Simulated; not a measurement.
# Geometry relaxation, with input and output: C2H3ClCuN

C2H3ClCuN, computed with RKS B3LYP-D4/def2-SVP.

The geometry: GFN2-xTB start. Figures and captions count atoms from 1; the log counts them from 0 in places.

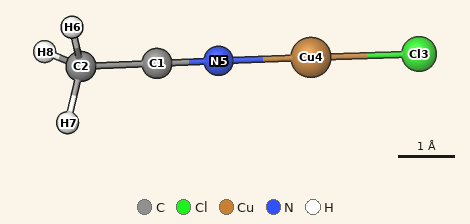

Fig. 1: The starting structure (ball-and-stick view, seen at a tilt; atoms are numbered from 1 in the order of the input). Sticks mark near contacts.

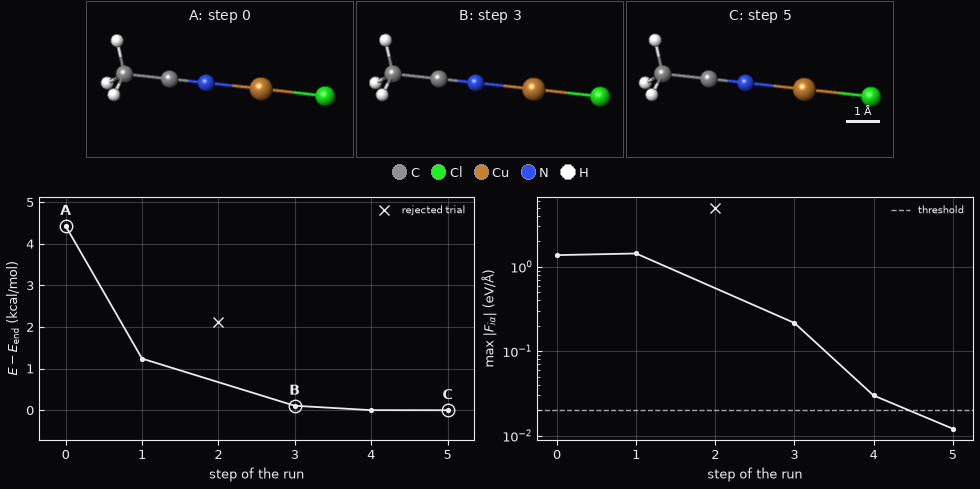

Fig. 2: Frames of the relaxation (ball-and-stick view, seen at a tilt) above the curves, on which the letters mark them (the first geometry is step 0 here and step 1 in the log).

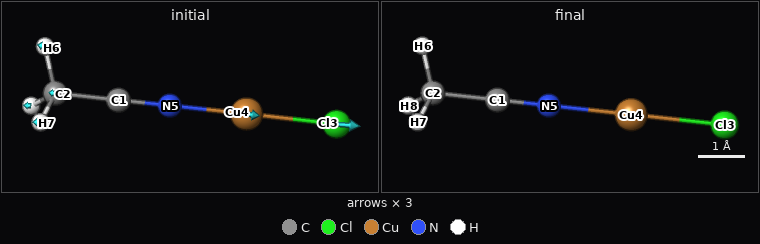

Fig. 3: Before (left) and after (right) the relaxation, at one scale (ball-and-stick view, seen at a tilt). The teal arrows give the displacements, magnified 3 times. Cl3 moves most after the best rigid fit: 0.18 Å. Largest moves by element: Cl 0.18 Å, Cu 0.10 Å, H 0.07 Å, C 0.05 Å, N 0.02 Å. Among the contacts that change: Cu4–N5 1.729 → 1.853 Å, Cl3–Cu4 2.024 → 2.104 Å, C1–C2 1.424 → 1.453 Å, C2–H6 1.090 → 1.101 Å. After 5 geometry steps the energy has fallen by 4.43 kcal/mol. Largest force component: 1.4 eV/Å at the start, 0.012 eV/Å at the end. The line search rejected the trial step at point 2 (counted from 0) and went back. (Atoms are counted from 1 in the order of the input.)

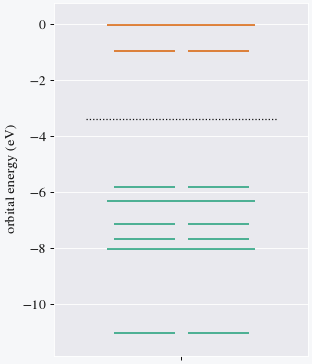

Fig. 4: Orbital energies near the frontier; the dotted line parts filled from empty levels, and levels within 0.02 eV of each other stand side by side. Highest filled −5.84 eV, lowest empty −0.98 eV, 4.86 eV apart.

The input and output of the run follow.

The input
```yaml
crystal:
  periodic: [false, false, false]
  atoms:
    - {symbol: C, position_ang: [-0.003110, -0.001180, 0.268060]}
    - {symbol: C, position_ang: [0.005080, -0.006910, 1.692080]}
    - {symbol: Cl, position_ang: [-0.006400, 0.012980, -4.638540]}
    - {symbol: Cu, position_ang: [-0.008020, 0.014820, -2.614180]}
    - {symbol: N, position_ang: [-0.009160, 0.005710, -0.884940]}
    - {symbol: H, position_ang: [0.266740, 0.984760, 2.062310]}
    - {symbol: H, position_ang: [0.737570, -0.729850, 2.051720]}
    - {symbol: H, position_ang: [-0.982680, -0.280330, 2.063490]}
basis:
  gaussian: {orbitals: def2-SVP}
hamiltonian: {xc: {name: B3LYP}, dispersion: d4}
scf: {omitted_lower_state_checks: [starts]}
output: {orbitals: {seedname: orbitals}}
relax: {f_tol: 0.02, max_steps: 100}
```

Launch command:
```bash
dft run in.yaml --threads 2 --pin off --events-out ev --progress --plain --max-ram 4352MiB
```

What the program printed
```
Functional definition: B3LYP
  name "B3LYP"
  cite "Stephens, Devlin, Chabalowski & Frisch, J. Phys. Chem. 98, 11623 (1994) doi:10.1021/j100096a001"
  cite "Becke, Phys. Rev. A 38, 3098 (1988) doi:10.1103/PhysRevA.38.3098"
  cite "Lee, Yang & Parr, Phys. Rev. B 37, 785 (1988) doi:10.1103/PhysRevB.37.785"
  cite "Vosko, Wilk & Nusair, Can. J. Phys. 58, 1200 (1980) doi:10.1139/p80-159"
  parameter a0 = 0.2
  parameter ax = 0.72
  parameter ac = 0.81
  exchange = (1 - a0 - ax)*slater_x + ax*b88_x + a0*exact_x
  correlation = (1 - ac)*vwn_rpa_c + ac*lyp_c
these checks for a lower state are left out or cut short: starts
1202 factors; integrals over basis functions are off by at most 4.0e-4 eV
mean field evaluation 1: about -60759.4928 eV, gradient 5.9e1 eV
mean field evaluation 2: about -60656.6631 eV, gradient 2.9e2 eV
mean field evaluation 4: about -60765.6960 eV, gradient 2.4e1 eV
mean field evaluation 8: about -60766.6109 eV, gradient 2.9e-1 eV
mean field evaluation 16: about -60766.6933 eV, gradient 4.1e-5 eV
mean field -60766.69327156 eV, -2233.1347885856 hartree, gradient 4.1e-5 eV, S^2 0.000000; 0 other end points of the search recorded, 0 dependent functions left out
the calculation of the forces begins
reference -60766.69356985 eV, -2233.1347995477 hartree; 34, 34 occupied and 72, 72 virtual orbitals, 1202 factors
relax step   1: F+E_penalty+E_count = -60766.95487081 eV  Δ(F+E_penalty+E_count) = +0.000e0 eV  max|allowed force component| = 1.374e0 eV/Å  Δτ_max = 0.0000 Å  (28 SCF iters, accepted)
these checks for a lower state are left out or cut short: starts, cluster_reference, orbital_swaps, neighbouring_geometries, increment
1202 factors; integrals over basis functions are off by at most 4.4e-4 eV
mean field -60766.83635912 eV, -2233.1400469565 hartree, gradient 1.9e-5 eV, S^2 0.000000; 0 other end points of the search recorded, 0 dependent functions left out
the calculation of the forces begins
reference -60766.83665832 eV, -2233.1400579520 hartree; 34, 34 occupied and 72, 72 virtual orbitals, 1202 factors
relax step   2: F+E_penalty+E_count = -60767.09305591 eV  Δ(F+E_penalty+E_count) = -1.382e-1 eV  max|allowed force component| = 1.437e0 eV/Å  Δτ_max = 0.1105 Å  (34 SCF iters, accepted)
these checks for a lower state are left out or cut short: starts, cluster_reference, orbital_swaps, neighbouring_geometries, increment
1202 factors; integrals over basis functions are off by at most 4.6e-4 eV
mean field evaluation 32: about -60766.8041 eV, gradient 1.4e-5 eV
mean field -60766.80410434 eV, -2233.1388616153 hartree, gradient 1.4e-5 eV, S^2 0.000000; 0 other end points of the search recorded, 0 dependent functions left out
the calculation of the forces begins
reference -60766.80440439 eV, -2233.1388726420 hartree; 34, 34 occupied and 72, 72 virtual orbitals, 1202 factors
relax step   3: F+E_penalty+E_count = -60767.05473312 eV  Δ(F+E_penalty+E_count) = +3.832e-2 eV  max|allowed force component| = 5.021e0 eV/Å  Δτ_max = 0.0961 Å  (35 SCF iters, rejected (line search))
these checks for a lower state are left out or cut short: starts, cluster_reference, orbital_swaps, neighbouring_geometries, increment
1202 factors; integrals over basis functions are off by at most 4.5e-4 eV
mean field -60766.88861989 eV, -2233.1419675044 hartree, gradient 8.6e-6 eV, S^2 0.000000; 0 other end points of the search recorded, 0 dependent functions left out
the calculation of the forces begins
reference -60766.88891984 eV, -2233.1419785275 hartree; 34, 34 occupied and 72, 72 virtual orbitals, 1202 factors
relax step   4: F+E_penalty+E_count = -60767.14219521 eV  Δ(F+E_penalty+E_count) = -4.914e-2 eV  max|allowed force component| = 2.165e-1 eV/Å  Δτ_max = 0.0468 Å  (34 SCF iters, accepted)
these checks for a lower state are left out or cut short: starts, cluster_reference, orbital_swaps, neighbouring_geometries, increment
1202 factors; integrals over basis functions are off by at most 4.7e-4 eV
mean field -60766.89456528 eV, -2233.1421859935 hartree, gradient 1.7e-5 eV, S^2 0.000000; 0 other end points of the search recorded, 0 dependent functions left out
the calculation of the forces begins
reference -60766.89486557 eV, -2233.1421970291 hartree; 34, 34 occupied and 72, 72 virtual orbitals, 1202 factors
relax step   5: F+E_penalty+E_count = -60767.14676974 eV  Δ(F+E_penalty+E_count) = -4.575e-3 eV  max|allowed force component| = 3.002e-2 eV/Å  Δτ_max = 0.0253 Å  (34 SCF iters, accepted)
these checks for a lower state are left out or cut short: starts, cluster_reference, orbital_swaps, neighbouring_geometries, increment
1202 factors; integrals over basis functions are off by at most 4.7e-4 eV
mean field -60766.89485709 eV, -2233.1421967174 hartree, gradient 1.2e-5 eV, S^2 0.000000; 0 other end points of the search recorded, 0 dependent functions left out
the calculation of the forces begins
reference -60766.89515741 eV, -2233.1422077537 hartree; 34, 34 occupied and 72, 72 virtual orbitals, 1202 factors
relax step   6: F+E_penalty+E_count = -60767.14686550 eV  Δ(F+E_penalty+E_count) = -9.576e-5 eV  max|allowed force component| = 1.215e-2 eV/Å  Δτ_max = 0.0054 Å  (27 SCF iters, accepted)
these checks for a lower state are left out or cut short: starts
1202 factors; integrals over basis functions are off by at most 4.7e-4 eV
mean field -60766.89485709 eV, -2233.1421967174 hartree, gradient 1.2e-5 eV, S^2 0.000000; 0 other end points of the search recorded, 0 dependent functions left out
the calculation of the forces begins
reference -60766.89515741 eV, -2233.1422077537 hartree; 34, 34 occupied and 72, 72 virtual orbitals, 1202 factors
Total energy: -60767.14716581 eV, -2233.1514688920 hartree
Atom 0 at    -0.000438    -0.000661     0.292360 Å, force     0.000144     0.000170    -0.012151 eV/Å
Atom 1 at     0.004682    -0.006673     1.745524 Å, force    -0.000405    -0.000151     0.001166 eV/Å
Atom 2 at    -0.010373     0.017392    -4.821726 Å, force    -0.000298     0.000174     0.000694 eV/Å
Atom 3 at    -0.007802     0.010647    -2.718057 Å, force     0.000052    -0.000166     0.000693 eV/Å
Atom 4 at    -0.004177     0.004036    -0.864859 Å, force     0.000544    -0.000190     0.003917 eV/Å
Atom 5 at     0.267547     0.992417     2.125491 Å, force    -0.000142    -0.000067     0.001854 eV/Å
Atom 6 at     0.741902    -0.735022     2.116578 Å, force    -0.000264     0.000113     0.001960 eV/Å
Atom 7 at    -0.991321    -0.282137     2.124689 Å, force     0.000368     0.000117     0.001866 eV/Å
Dipole moment:     0.004947    -0.008083     2.228252 e Å
Checks for a lower state left out: starts
```

Trajectory as extended XYZ (Å, eV, eV/Å), 6 frames, from step=1 to step=6
```
8
Properties=species:S:1:pos:R:3:forces:R:3 step=1 energy=-60766.95487
C    -0.0031   -0.0012    0.2681   -0.0032   0.0100  -0.2819
C     0.0051   -0.0069    1.6921    0.0038  -0.0025   0.5040
Cl   -0.0064    0.0130   -4.6385    0.0023   0.0044  -1.3739
Cu   -0.0080    0.0148   -2.6142   -0.0064  -0.0011  -0.7373
N    -0.0092    0.0057   -0.8849    0.0035  -0.0009   1.2355
H     0.2667    0.9848    2.0623    0.0836   0.3144   0.2135
H     0.7376   -0.7298    2.0517    0.2363  -0.2342   0.2177
H    -0.9827   -0.2803    2.0635   -0.3200  -0.0900   0.2225
8
Properties=species:S:1:pos:R:3:forces:R:3 step=2 energy=-60767.09306
C    -0.0029   -0.0009    0.2758   -0.0049   0.0083  -0.5190
C     0.0051   -0.0069    1.7186    0.0009  -0.0035   0.2392
Cl   -0.0065    0.0146   -4.7490    0.0005   0.0029  -0.1008
Cu   -0.0086    0.0133   -2.6509   -0.0039  -0.0009  -1.1796
N    -0.0089    0.0055   -0.8844    0.0077  -0.0054   1.4367
H     0.2679    0.9891    2.0994    0.0229   0.0868   0.0401
H     0.7408   -0.7330    2.0895    0.0646  -0.0638   0.0411
H    -0.9870   -0.2816    2.1011   -0.0877  -0.0243   0.0423
8
Properties=species:S:1:pos:R:3:forces:R:3 step=3 energy=-60767.05473 accepted=F
C    -0.0010    0.0005    0.2940    0.0146  -0.0264   4.5565
C     0.0049   -0.0070    1.7520    0.0009   0.0065  -0.2690
Cl   -0.0075    0.0178   -4.8351   -0.0019  -0.0017  -0.2079
Cu   -0.0102    0.0086   -2.7468    0.0049   0.0059   0.7604
N    -0.0060    0.0058   -0.8303   -0.0208   0.0153  -5.0213
H     0.2677    0.9907    2.1250    0.0239   0.0889   0.0657
H     0.7414   -0.7343    2.1156    0.0665  -0.0645   0.0586
H    -0.9892   -0.2821    2.1256   -0.0882  -0.0240   0.0569
8
Properties=species:S:1:pos:R:3:forces:R:3 step=4 energy=-60767.14220
C    -0.0025   -0.0004    0.2886   -0.0029   0.0025  -0.0962
C     0.0051   -0.0070    1.7373    0.0010  -0.0003   0.0638
Cl   -0.0067    0.0155   -4.7922   -0.0004   0.0014  -0.1342
Cu   -0.0092    0.0121   -2.6977   -0.0014  -0.0011  -0.1632
N    -0.0082    0.0056   -0.8684    0.0039  -0.0017   0.2165
H     0.2687    0.9924    2.1137    0.0046   0.0178   0.0384
H     0.7432   -0.7356    2.1036    0.0134  -0.0134   0.0375
H    -0.9905   -0.2826    2.1150   -0.0183  -0.0051   0.0374
8
Properties=species:S:1:pos:R:3:forces:R:3 step=5 energy=-60767.14677
C    -0.0021   -0.0002    0.2912   -0.0016   0.0013   0.0300
C     0.0051   -0.0069    1.7448    0.0003   0.0003  -0.0171
Cl   -0.0072    0.0161   -4.8175   -0.0007   0.0003  -0.0271
Cu   -0.0092    0.0113   -2.7158   -0.0002   0.0003  -0.0092
N    -0.0075    0.0055   -0.8658    0.0028  -0.0021   0.0109
H     0.2686    0.9923    2.1242   -0.0008  -0.0025   0.0045
H     0.7430   -0.7355    2.1140   -0.0018   0.0017   0.0041
H    -0.9906   -0.2826    2.1249    0.0021   0.0007   0.0039
8
Properties=species:S:1:pos:R:3:forces:R:3 step=6 energy=-60767.14687
C    -0.0004   -0.0007    0.2924    0.0001   0.0002  -0.0122
C     0.0047   -0.0067    1.7455   -0.0004  -0.0002   0.0012
Cl   -0.0104    0.0174   -4.8217   -0.0003   0.0002   0.0007
Cu   -0.0078    0.0106   -2.7181    0.0001  -0.0002   0.0007
N    -0.0042    0.0040   -0.8649    0.0005  -0.0002   0.0039
H     0.2675    0.9924    2.1255   -0.0001  -0.0001   0.0019
H     0.7419   -0.7350    2.1166   -0.0003   0.0001   0.0020
H    -0.9913   -0.2821    2.1247    0.0004   0.0001   0.0019
```

Key numbers

```json
{"quantity": "outcome", "value": "converged"}
{"quantity": "total energy", "value": "−60767.1472 eV"}
{"quantity": "mean-field energy", "value": "−60766.8952 eV"}
{"quantity": "dispersion energy", "value": "−0.2520 eV"}
{"quantity": "SCF solution under orbital rotations", "value": "stable"}
{"quantity": "HOMO", "value": "−5.84 eV"}
{"quantity": "LUMO", "value": "−0.98 eV"}
{"quantity": "largest force (length of the vector) at the end", "value": "0.012 eV/Å"}
{"quantity": "dipole moment", "value": "10.70 D"}
{"quantity": "hardware", "value": "2 threads of Arm Neoverse V1, 23 GiB of memory available, shared host"}
{"quantity": "wall time", "value": "24 s (CPU time 46 s)"}
{"quantity": "peak memory", "value": "0.26 GiB"}
```
